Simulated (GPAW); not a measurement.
# How BeSe absorbs and reflects light

Aim: the dielectric function of BeSe, and the optical constants that follow from it. The cell comes from an older database entry, whose edges can differ from later determinations, mostly by under a per cent.

Calculated with GPAW 26.7.0; DFT, PBE, plane-wave PAW (GPAW data sets), scalar-relativistic, RPA, optical limit.

The database entry behind the starting cell differs from later determinations by our own check (about 1.3 % short), so it need not match the best structure at ambient conditions.

**1. Set-up**

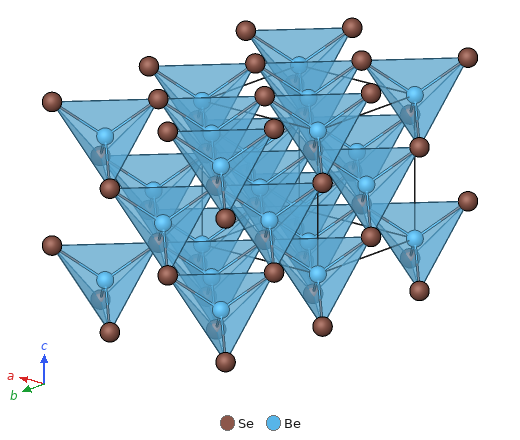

The cell as given, from a free direction (selenium brown, beryllium blue). 1×2×1 cells are drawn. This picture shows the conventional cell, with its axes. Some periodic images of atoms are drawn too.

As a file:

```cif
data_structure
_symmetry_space_group_name_H-M 'P 1'
_symmetry_Int_Tables_number 1
_cell_length_a 3.5850
_cell_length_b 3.5850
_cell_length_c 3.5850
_cell_angle_alpha 60.000
_cell_angle_beta 60.000
_cell_angle_gamma 60.000
_cell_volume 32.58
loop_
_atom_site_label
_atom_site_type_symbol
_atom_site_fract_x
_atom_site_fract_y
_atom_site_fract_z
_atom_site_occupancy
Se1 Se 0.75000 0.75000 0.75000 1
Be2 Be 0.00000 0.00000 0.00000 1
```

**2. Ground state**

The self-consistent density comes first; it also tells whether there is a gap, which decides the occupations and the need for a Drude term.

This step: DFT, PBE, plane-wave PAW (GPAW data sets), scalar-relativistic, ground state (GPAW 26.7.0).

The input, gs.py:

```python
from ase import Atoms
from ase.dft.bandgap import bandgap
from gpaw import GPAW, PW, FermiDirac

atoms = Atoms(['Se', 'Be'],
              cell=[[0.000000000000, 2.535000000000, 2.535000000000],
                    [2.535000000000, 0.000000000000, 2.535000000000],
                    [2.535000000000, 2.535000000000, 0.000000000000]],
              scaled_positions=[[0.750000000000, 0.750000000000, 0.750000000000],
                                [0.000000000000, 0.000000000000, 0.000000000000]],
              pbc=[True, True, True])
atoms.calc = GPAW(mode=PW(500), xc='PBE', kpts={'size': (8, 8, 8), 'gamma': True},
                  occupations=FermiDirac(0.05), maxiter=150, txt='gs.txt')
print('energy (eV)', atoms.get_potential_energy())
print('Fermi level (eV)', atoms.calc.get_fermi_level())
print('valence electrons', atoms.calc.get_number_of_electrons())
print('gap (eV)', bandgap(atoms.calc, output=None)[0])
print('direct gap (eV)', bandgap(atoms.calc, direct=True, output=None)[0])
atoms.calc.write('gs.gpw')
```

The run is started by

```sh
OMP_NUM_THREADS=1 python gs.py
```

Numbers of over 12 decimals in the logs are rounded to 6 here.

The log of the run:

```text
__  _  _
 | _ |_)|_||  |
 |__||  | ||/\| - 26.7.0

Versions:
  Python: 3.12.14
  ASE:    3.29.0
  Numpy:  2.5.5
  Scipy:  1.18.1
  Libxc:  7.0.0

Input parameters:
  mode=PW(ecut=500.0),
  kpts=MonkhorstPack(size=(8, 8, 8), gamma=True),
  maxiter=150,
  occupations=Occupations(name='fermi-dirac', width=0.05, fixmagmom=False),
  xc=XC(name='PBE')

Diagonalizing LCAO Hamiltonian
Converting LCAO to pw mode

                   Se

       Be

Atoms  # Å, Bohr magnetons
|   | symbol |        x |        y |        z |    initial magnetic moments |
| 0 |     Se | 3.802500 | 3.802500 | 3.802500 | ( 0.0000,  0.0000,  0.0000) |
| 1 |     Be | 0.000000 | 0.000000 | 0.000000 | ( 0.0000,  0.0000,  0.0000) |

Unit cell  # Å
| periodic |        x |        y |        z |  lengths |    angles |
|      yes | 0.000000 | 2.535000 | 2.535000 | 3.585031 | 60.000000 |
|      yes | 2.535000 | 0.000000 | 2.535000 | 3.585031 | 60.000000 |
|      yes | 2.535000 | 2.535000 | 0.000000 | 3.585031 | 60.000000 |

Number of symmetries: 24
Symmetry operations  # r_c * U_cc + t_c -> r_c
|    | kind |            matrix            |
|  0 |  E   |  1, 0, 0,  0, 1, 0,  0, 0, 1 |
|  1 |  σ   |  1, 0, 0,  0, 0, 1,  0, 1, 0 |
|  2 |  σ   |  1, 0,-1,  0, 1,-1,  0, 0,-1 |
|  3 |  C3  |  1, 0,-1,  0, 0,-1,  0, 1,-1 |
|  4 |  C3  |  1,-1, 0,  0,-1, 1,  0,-1, 0 |
|  5 |  σ   |  1,-1, 0,  0,-1, 0,  0,-1, 1 |
|  6 |  σ   |  0, 1, 0,  1, 0, 0,  0, 0, 1 |
|  7 |  C3  |  0, 1, 0,  0, 0, 1,  1, 0, 0 |
|  8 |  C2  |  0, 1,-1,  1, 0,-1,  0, 0,-1 |
|  9 |  S4  |  0, 1,-1,  0, 0,-1,  1, 0,-1 |
| 10 |  C3  |  0, 0, 1,  1, 0, 0,  0, 1, 0 |
| 11 |  σ   |  0, 0, 1,  0, 1, 0,  1, 0, 0 |
| 12 |  S4  |  0, 0,-1,  1, 0,-1,  0, 1,-1 |
| 13 |  C3  |  0, 0,-1,  0, 1,-1,  1, 0,-1 |
| 14 |  S4  |  0,-1, 1,  1,-1, 0,  0,-1, 0 |
| 15 |  C2  |  0,-1, 1,  0,-1, 0,  1,-1, 0 |
| 16 |  C3  |  0,-1, 0,  1,-1, 0,  0,-1, 1 |
| 17 |  S4  |  0,-1, 0,  0,-1, 1,  1,-1, 0 |
| 18 |  S4  | -1, 1, 0, -1, 0, 1, -1, 0, 0 |
| 19 |  C3  | -1, 1, 0, -1, 0, 0, -1, 0, 1 |
| 20 |  C3  | -1, 0, 1, -1, 1, 0, -1, 0, 0 |
| 21 |  S4  | -1, 0, 1, -1, 0, 0, -1, 1, 0 |
| 22 |  σ   | -1, 0, 0, -1, 1, 0, -1, 0, 1 |
| 23 |  C2  | -1, 0, 0, -1, 0, 1, -1, 1, 0 |

BZ-sampling:
  Number of BZ points: 512
  Number of IBZ points: 29

  Monkhorst-Pack size: [8, 8, 8]
  Monkhorst-Pack shift: [0.0625, 0.0625, 0.0625]

K-points  # in reciprocal-cell coordinates
|     |                                coordinates |     weight |
|   0 | (  0.00000000,   0.00000000,   0.00000000) | 0.00195312 |
|   1 | (  0.12500000,   0.12500000,   0.00000000) | 0.01171875 |
|   2 | (  0.12500000,   0.12500000,   0.12500000) | 0.01562500 |
|   3 | (  0.25000000,   0.12500000,   0.12500000) | 0.02343750 |
|   4 | (  0.25000000,   0.25000000,   0.00000000) | 0.01171875 |
|   5 | (  0.25000000,   0.25000000,   0.12500000) | 0.04687500 |
|   6 | (  0.25000000,   0.25000000,   0.25000000) | 0.01562500 |
|   7 | (  0.37500000,   0.25000000,  -0.37500000) | 0.04687500 |
|   8 | (  0.37500000,   0.25000000,   0.12500000) | 0.04687500 |
|   9 | (  0.37500000,   0.25000000,   0.25000000) | 0.04687500 |
| ... |                                            |            |
|  28 | (  0.50000000,   0.50000000,   0.50000000) | 0.00781250 |

Plane wave coefficients: 869
Cutoff: 500.0 eV

Spin-components: 1 (collinear spins)
Bands:           8
Projectors:      8
Spin-degeneracy: 2
Datatype:        complex128

Parallelization:
  kpt:    1
  domain: 1
  band:   1

Density:
  Valence electrons: 8.0
  Components: 1
  Grid points: [20 20 20]
  Charge: 0.0  # |e|

Potential:
  Grid points: [20 20 20]

species:
  Se:
    name:    Selenium
    id:
    Z:       34.0
    valence: 6
    core:    28
    charge:  0.0  # [|e|]
    compensation charges:
      type: gauss
      rc: 0.27  # [Å]
      lmax: 2
    cutoffs:
      filter: 1.77  # [Å]
      core: 2.67  # [Å]
    projectors
    | kind |    occ | energy [eV] | rcut [Å] |
    |   4s |  2.000 |     -17.277 |    0.847 |
    |   4p |  4.000 |      -6.512 |    1.005 |
    |    s |        |       9.935 |    0.847 |
    |    p |        |      20.699 |    1.005 |
    |    d |        |       0.000 |    0.847 |

    Using partial waves for Se as LCAO basis

  Be:
    name:    Beryllium
    id:
    Z:       4.0
    valence: 2
    core:    2
    charge:  0.0  # [|e|]
    compensation charges:
      type: gauss
      rc: 0.25  # [Å]
      lmax: 2
    cutoffs:
      filter: 1.42  # [Å]
      core: 1.77  # [Å]
    projectors
    | kind |    occ | energy [eV] | rcut [Å] |
    |   2s |  2.000 |      -5.610 |    0.794 |
    |   2p |  0.000 |      -2.018 |    0.794 |
    |    s |        |      21.602 |    0.794 |

    Using partial waves for Be as LCAO basis

Reference energy: -66501.717104  # eV

eigensolver:
  PPCG
  Converge bands: occupied
  niter=2

density mixing:
  MSR1-Mixer
  Pratt-step length: 0.05
  Maximum mixing coefficient: 0.75
  Old densities: 10
  SVD Regularization: 0.005
  Good broyden scale: 1.0
  Trust region scale: 1.0
  Backstep threshold: 4.0
  History deletion threshold: 6.0
  Fourier metric: weight=20.0, sigma=0.015

occupation numbers:
  Fermi-Dirac:
    width: 0.0500  # eV

poisson solver:
  ecut: 4000.0  # eV

xc functional:
  name: PBE with 2 nearest neighbor stencil

convergence criteria:
- Maximum [total energy] change in last 3 cyles: 0.0005 eV / valence electron
- Maximum integral of absolute [dens]ity change: 0.0001 electrons / valence electron
- Maximum integral of absolute [eigenst]ate change: 4e-08 eV^2 / valence electron
maximum number of iterations: 150

SCF iterations
|iter     |      energy | eigst |  dens |
|iter:   1||   -8.850536 | -0.27 |       |
|iter:   2||   -8.837686 | -2.47 | -0.96 |
|iter:   3||   -8.743775 | -2.12 | -0.98 |
|iter:   4||   -8.744864 | -3.00 | -1.57 |
|iter:   5||   -8.745142c| -4.42 | -2.17 |
|iter:   6||   -8.745145c| -5.98 | -3.52 |
|iter:   7||   -8.745145c| -7.16 | -3.96 |
|iter:   8||   -8.745145c| -8.20c| -4.36c|

Converged in 8 steps
SCF loop duration: 2.293 s (0.287 s/step)
Energy contributions relative to reference atoms: (reference = -66501.717104)

Energy contributions:
  Kinetic:          17.449434
  Coulomb:         -15.451350
  Zero:             -0.079843
  External:          0.000000
  Xc:              -10.663386
  Entropy:          -0.000000
  Spinorbit:         0.000000
  ----------------------------
  Free energy:      -8.745145
  Extrapolated:     -8.745145

dipole moment: (-1.237951, -1.237951, -1.237951)  # |e|*Ang

Fermi level: 6.703
Eigenvalues  # (at kpt = [0.000, 0.000, 0.000])
| band index |      eig [eV] | occ [0-2] |
|          0 |        -8.692 |     2.000 |
|          1 |         5.399 |     2.000 |
|          2 |         5.399 |     2.000 |
|          3 |         5.399 |     2.000 |
|          4 |        10.099 |     0.000 |
|          5 |        10.407 |     0.000 |
|          6 |        10.407 |     0.000 |
|          7 |        10.407 |     0.000 |

Gap: 2.527 eV
Transition (v -> c):
  (s=0, k=0, n=3, [0.00, 0.00, 0.00]) -> (s=0, k=24, n=4, [0.50, 0.50, 0.00])
Direct/indirect transitions are different
Direct gap: 4.700 eV
Transition at: (s=0, k=0, n=3, [0.00, 0.00, 0.00])

--- standard output ---
energy (eV) -8.745145
Fermi level (eV) 6.703141
valence electrons 8.0
gap (eV) 2.527012
direct gap (eV) 4.700189
```

Elapsed: 3.4 s, on 1 thread of Arm Neoverse V2, shared host; peak memory 0.13 GiB.

This step gave:

```
energy                 : -8.745 eV
Fermi energy           : 6.703 eV
gap on the k-mesh      : 2.527 eV
direct gap on the mesh : 4.700 eV
electrons              : 8
```

There is a gap, 2.53 eV on this mesh (points off the mesh can give less), so no carriers' term is needed.

**3. Bands for the response**

The response needs many more empty bands than the density does.

This step: DFT, PBE, plane-wave PAW (GPAW data sets), scalar-relativistic, bands at fixed density (GPAW 26.7.0).

The input, nscf.py:

```python
from ase.dft.bandgap import bandgap
from gpaw import GPAW, FermiDirac

calc = GPAW('gs.gpw').fixed_density(kpts={'size': (12, 12, 12), 'gamma': True}, nbands=28, convergence={'bands': 22},
                                    occupations=FermiDirac(0.001), txt='nscf.txt')
print('gap (eV)', bandgap(calc, output=None)[0])
print('direct gap (eV)', bandgap(calc, direct=True, output=None)[0])
print('top band over the Fermi level (eV)', min(calc.get_eigenvalues(kpt=k)[21] for k in range(len(calc.get_ibz_k_points()))) - calc.get_fermi_level())
calc.write('full.gpw', mode='all')
```

The run is started by

```sh
OMP_NUM_THREADS=1 python nscf.py
```

The log of the run:

```text
Diagonalizing LCAO Hamiltonian
Converting LCAO to pw mode
convergence criteria:
- Maximum integral of absolute [eigenst]ate change: 4e-08 eV^2 / valence electron
maximum number of iterations: 150

SCF iterations
|iter     |      energy | eigst |  dens |
|iter:   1||             | +3.32 |       |
|iter:   2||             | +1.66 |       |
|iter:   3||             | -0.53 |       |
|iter:   4||             | -2.04 |       |
|iter:   5||             | -3.70 |       |
|iter:   6||             | -4.96 |       |
|iter:   7||             | -6.49 |       |
|iter:   8||             | -7.40c|       |
SCF steps: 8
  __  _  _
 | _ |_)|_||  |
 |__||  | ||/\| - 26.7.0

Versions:
  Python: 3.12.14
  ASE:    3.29.0
  Numpy:  2.5.5
  Scipy:  1.18.1
  Libxc:  7.0.0

Input parameters:
  mode=PW(ecut=500.0),
  convergence={'bands': 22},
  gpts=array([20, 20, 20]),
  kpts=MonkhorstPack(size=(12, 12, 12), gamma=True),
  maxiter=150,
  nbands=28,
  occupations=Occupations(name='fermi-dirac', width=0.001, fixmagmom=False),
  parallel={},
  xc=XC(name='PBE')

--- standard output ---
gap (eV) 2.527012
direct gap (eV) 4.700189
top band over the Fermi level (eV) 27.259848
```

Wall time 19 s (1 thread); peak memory 0.17 GiB.

**4. Dielectric function, RPA**

Transitions between filled and empty bands, summed over the zone, give the optical response, so mesh, band count and broadening shape it.

The induced potential is part of this response.

This step: DFT, PBE, plane-wave PAW (GPAW data sets), scalar-relativistic, RPA, optical limit (GPAW 26.7.0).

The input, df.py:

```python
from gpaw.response.df import DielectricFunction

df = DielectricFunction('full.gpw', frequencies={'type': 'nonlinear', 'domega0': 0.03, 'omega2': 8},
                        ecut=50,
                        eta=0.15,
                        nbands=22,
                        txt='df.txt')
for direction in ['x', 'z']:
    df.get_dielectric_function(xc='RPA', direction=direction, filename=f'df_{direction}.csv')
```

The run is started by

```sh
OMP_NUM_THREADS=1 python df.py
```

The log of the run:

```text
Using integrator: PointIntegrator
NonLinearFrequencyDescriptor(from 0.000 to 49.084 eV, 463 points)
Nonperiodic BCs:  [False False False]
Using integrator: PointIntegrator
NonLinearFrequencyDescriptor(from 0.000 to 49.084 eV, 463 points)
Nonperiodic BCs:  [False False False]

Calculating chi0 body with:
    Ground state adapter containing:
    Number of spins: 1
    Number of kpoints: 1728
    Number of irreducible kpoints: 72
    Number of completely occupied states: 4
    Number of partially occupied states: 4

    Linear response parametrization:
    q_c: [0.0, 0.0, 0.0]
    Number of frequency points: 463
    Planewave cutoff: 50.0
    Number of bands: 22
    Number of planewaves: 27
    Broadening (eta): 0.15

Integrating chi0 body.

Symmetries of q_c:
    Direct symmetries (Uq -> q): 24
    Indirect symmetries (TUq -> q): 24
In total 48 allowed symmetries.

72 groups of equivalent kpoints. 95.833333% reduction.

Integral kind: spectral function

Calculating chi0 optical extensions with:
    Ground state adapter containing:
    Number of spins: 1
    Number of kpoints: 1728
    Number of irreducible kpoints: 72
    Number of completely occupied states: 4
    Number of partially occupied states: 4

    Linear response parametrization:
    Number of frequency points: 463
    Planewave cutoff: 50.0
    Number of bands: 22
    Number of planewaves: 27
    Broadening (eta): 0.15
Integrating chi0 head and wings.

Symmetries of q_c:
    Direct symmetries (Uq -> q): 24
    Indirect symmetries (TUq -> q): 24
In total 48 allowed symmetries.

72 groups of equivalent kpoints. 95.833333% reduction.

Integral kind: spectral function wings
```

Run time: 3.2 s. Hardware: 1 thread; peak memory 0.18 GiB.

Numbers from this step:

| Property | Result |
| --- | --- |
| electronic dielectric constant ε∞, mean over x, y and z (by symmetry where fewer were run) | 5.664 |
| main peak of Im epsilon, first axis | 6.296 eV |

Values under the direct gap are tails of Lorentzian lines. Table of Im ε, E ∥ x or z by photon energy; read off at these points:

```
photon energy (eV)  Im ε, E ∥ x or z
               0.0                 0
               1.0            0.0311
               2.0            0.0731
               3.0             0.151
               4.0             0.378
               5.0              3.58
               6.0              13.8
               6.3              16.6
               7.0              12.9
               8.0              6.44
               9.0              5.29
              10.0              2.33
              11.0              2.59
              12.0              1.69
              13.0              1.51
```

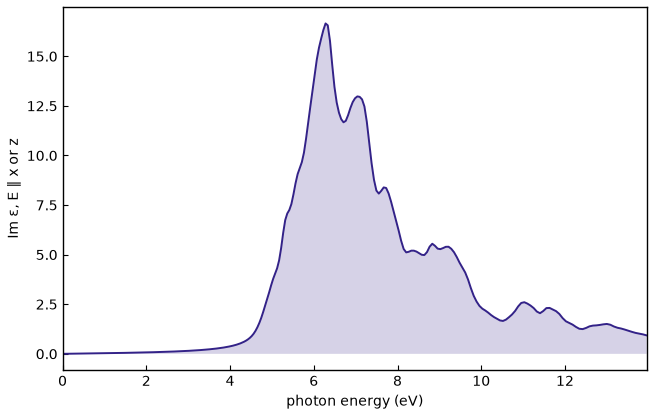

Im ε, E ∥ x or z, plotted against photon energy.

The Re ε, E ∥ x or z by photon energy:

```
photon energy (eV)  Re ε, E ∥ x or z
                 0              5.66
                 1              5.76
                 2              6.10
                 3              6.81
                 4              8.39
                 5              12.4
                 6              10.9
                 7             0.651
                 8             -3.50
                 9             -1.92
                10             -2.81
                11             -1.08
                12             -1.58
                13            -0.912
```

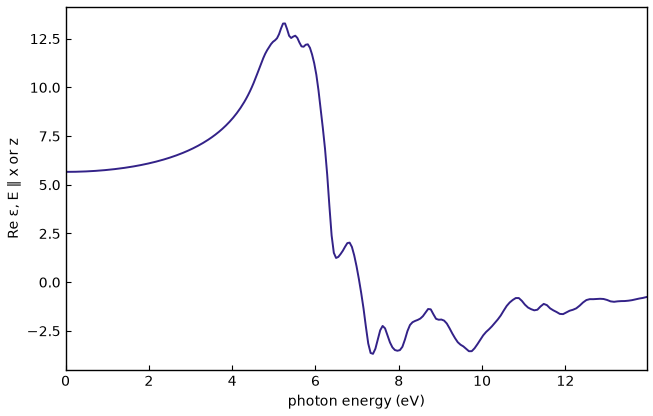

Re ε, E ∥ x or z against photon energy.

The loss function −Im 1/ε at q → 0, E ∥ x or z has structure finer than the step of the table below, so its rows give means over 1 eV, whole bins alone (the curve runs from 0 to 14.0 eV). Peaks (eV: height): 10.7: 0.416.

Values under the direct gap are tails of Lorentzian lines. Loss function −Im 1/ε at q → 0, E ∥ x or z against energy loss; means over each step:

```
energy loss (eV)  loss function −Im 1/ε at q → 0, E ∥ x or z
               1                                      9.4e-4
               2                                     0.00197
               3                                     0.00328
               4                                     0.00560
               5                                      0.0213
               6                                      0.0478
               7                                      0.0823
               8                                       0.133
               9                                       0.164
              10                                       0.191
              11                                       0.355
              12                                       0.355
              13                                       0.498
```

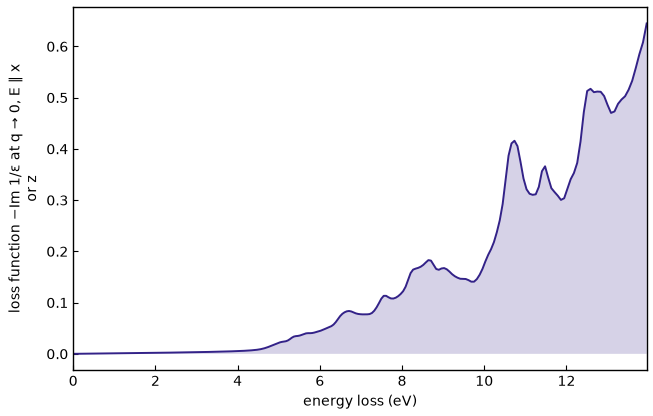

Loss function −Im 1/ε at q → 0, E ∥ x or z, plotted against energy loss.

Values under the direct gap are tails of Lorentzian lines. Im ε, E ∥ x or z against photon energy; read off at these points:

```
photon energy (eV)  without local fields  with local fields
               0.0                     0                  0
               1.0                0.0383             0.0311
               2.0                0.0904             0.0731
               3.0                 0.188              0.151
               4.0                 0.476              0.378
               5.0                  4.54               3.58
               6.0                  18.6               13.8
               6.2                  20.6               16.1
               6.3                  20.5               16.6
               7.0                  15.9               12.9
               8.0                  6.71               6.44
               9.0                  5.44               5.29
              10.0                  2.05               2.33
              11.0                  2.62               2.59
              12.0                  1.42               1.69
              13.0                  1.37               1.51
```

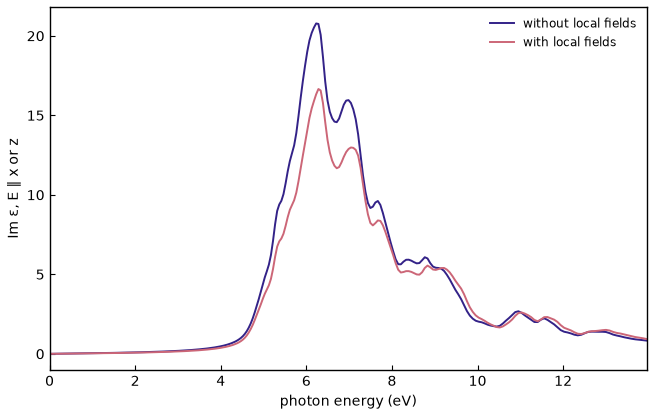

Im ε, E ∥ x or z, plotted against photon energy.

Refractive index n and extinction k against photon energy:

```
photon energy (eV)      n        k
                 0   2.38        0
                 1   2.40  0.00647
                 2   2.47   0.0148
                 3   2.61   0.0289
                 4   2.90   0.0653
                 5   3.55    0.503
                 6   3.77     1.82
                 7   2.61     2.48
                 8   1.38     2.33
                 9   1.36     1.94
                10  0.648     1.80
                11  0.929     1.39
                12  0.605     1.39
                13  0.652     1.16
```

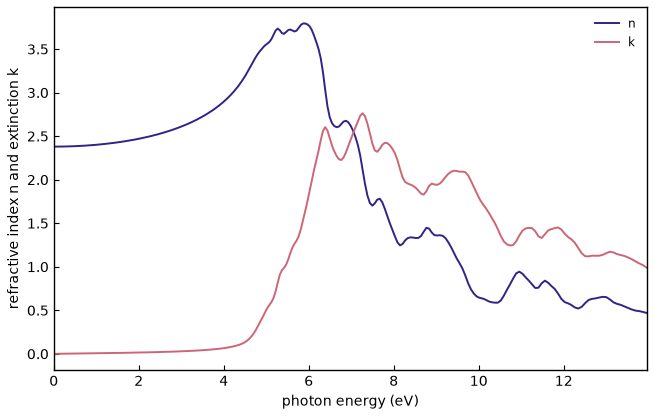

Refractive index n and extinction k against photon energy.

At chosen wavelengths:

```
wavelength (nm)     n      k  R (%)     1/α
           1550  2.39  0.005   16.9   24 µm
            800  2.43  0.011   17.4  6.0 µm
            405  2.62  0.030   20.1  1.1 µm
            365  2.70  0.038   21.1  755 nm
            308  2.91  0.067   23.9  366 nm
            248  3.55  0.503   32.3   39 nm
            193  2.90  2.576   46.9  6.0 nm
```

Below the direct gap, k and the depth come from the tails of the Lorentzian lines, not from transitions.

Rows near the edge hang on the gap, which this functional as a rule makes too small, and phonon-assisted absorption is left out.

**5. What came out**

```json
{"electronic dielectric constant ε∞, mean over x, y and z (by symmetry where fewer were run) (RPA)": "5.66", "main peak of Im epsilon, first axis": "6.30 eV"}
```

At this level (PBE, RPA) BeSe has ε∞ = 5.66 and n = 2.39 at 1550 nm, and Im ε peaks at 6.3 eV. On the mesh the gap is 2.53 eV and the least direct gap 4.70 eV, so on this mesh the band edges lie at different points. Local fields change the static value along x from 6.44 to 5.66 (-12 %). Distinct maxima of Im ε, read by a parabola through the highest points, lie at 6.30 eV (17), 7.06 eV (13) and 11.02 eV (2.6). Excitons and phonon-assisted transitions are missing; PBE gaps are as a rule too small, which pulls the onset down and ε∞ up. The sum runs over mesh points, so small or evenly spaced maxima can still be ripples of the mesh.

[Machine, clock and banner lines and Python warnings are left out of the logs.]

[Logs are printed without paths, hosts, clocks, repeated set-up lines and the standing remarks that a program may print on its own settings, such as how far it seeks lower states.]

[Hosts, paths, dates, database ids (printed as entryN), source tags and the programs' standing remarks are cut or masked in the printed files.]
